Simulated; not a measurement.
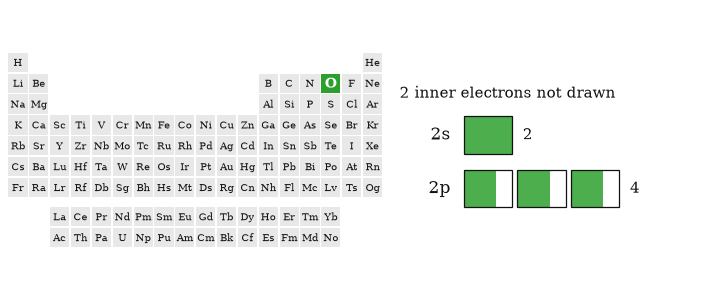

Figure 1. Left, the place of oxygen in the periodic table; right, the outer shells as the input fills them: a box for each of the 2l + 1 orbitals, shaded by the share of the shell that is filled, with the electron count at the right.

**Run report: O, atomic calculation**

- system: the neutral oxygen atom in the configuration [He] 2s2 2p4 (high spin).
- method: non-relativistic Kohn-Sham, SCAN, spin-polarised, spherical densities, point nucleus (the in-house radial solver)

## Input
```
Z 8
configuration [He] 2s2 2p4
relativity non-relativistic
functional scan,scan
spin polarised
nucleus point
```

Energies in input and log are in hartree, lengths in bohr.

## Log
```
1s      1   1.0000         -19.11139696
2s      1   1.0000          -0.99282677
2p      1   3.0000          -0.40352693
1s      2   1.0000         -19.04969093
2s      2   1.0000          -0.83595865
2p      2   1.0000          -0.24927580
Etot -75.04402738673285
Ekin 74.84214655487827
Encl -178.0470047382317
Eh 36.55747598274836
Exc -8.396645186127785
err 3.6372561763011673e-07
it 17
```

## Orbitals

```csv
orbital,occupation,energy (eV),⟨r⟩ (bohr),outer maximum (bohr)
1s up,1,−520.048,0.1998,0.129
1s down,1,−518.368,0.1990,0.129
2s up,1,−27.016,1.123,0.865
2s down,1,−22.748,1.166,0.882
2p up,3,−10.981,1.212,0.812
2p down,1,−6.783,1.355,0.854
```

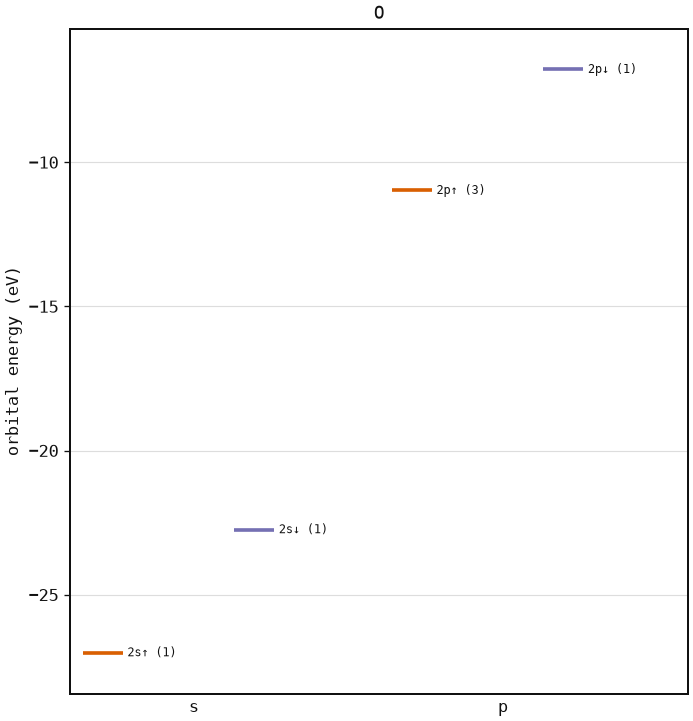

Figure 2. The outer levels are drawn by angular momentum (occupations in brackets, up spins at the left of each column and down spins at the right). The highest occupied level is 2p down at −6.78 eV. From the top down the occupied levels run 2p down (−6.78 eV), 2p up (−11.0 eV), 2s down (−22.7 eV), 2s up (−27.0 eV). The largest exchange splitting (down less up) among the shells drawn in both spins is that of 2s, 4.27 eV. The measured ionisation energy (NIST) is 13.6 eV; minus the highest level, 6.78 eV, lies 50 % below it, as is usual for a semilocal functional, whose potential decays too fast.

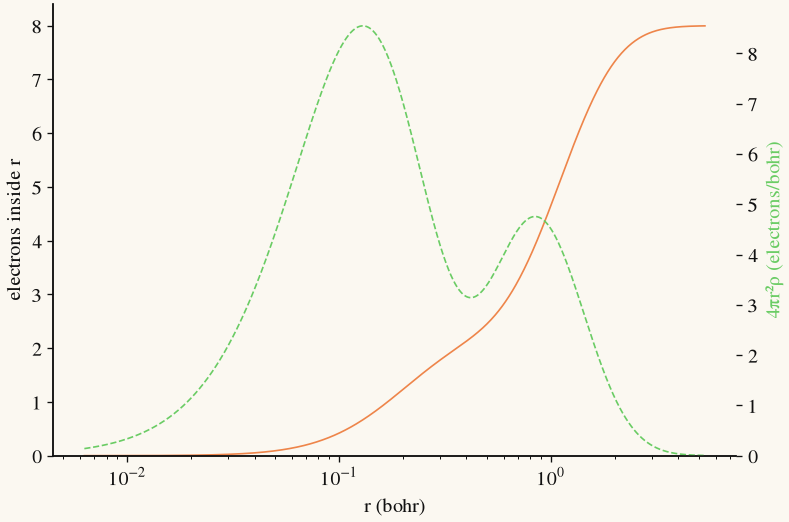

Figure 3. The number of electrons inside radius r (solid) and the radial density 4πr²ρ (dashed). The count levels off at 8 electrons. Half of them lie within 0.861 bohr, 90 % within 1.90 bohr and 99 % within 3.23 bohr. The radial density has a minimum at 0.419 bohr, where the count stands at 2.2; this parts the shells that the density resolves.

## Results in brief

```
                       quantity                      value
                        outcome                  converged
                   total energy         −75.044027 hartree
                 kinetic energy          74.842147 hartree
        electron–nucleus energy        −178.047005 hartree
                 Hartree energy          36.557476 hartree
    exchange–correlation energy          −8.396645 hartree
radius at density 0.001 e/bohr³                  3.25 bohr
                 SCF iterations                         17
                       hardware  1 CPU thread, shared host
```

Timing: the run behind this needed 0.16 s (wall time) on one thread (processor not recorded).
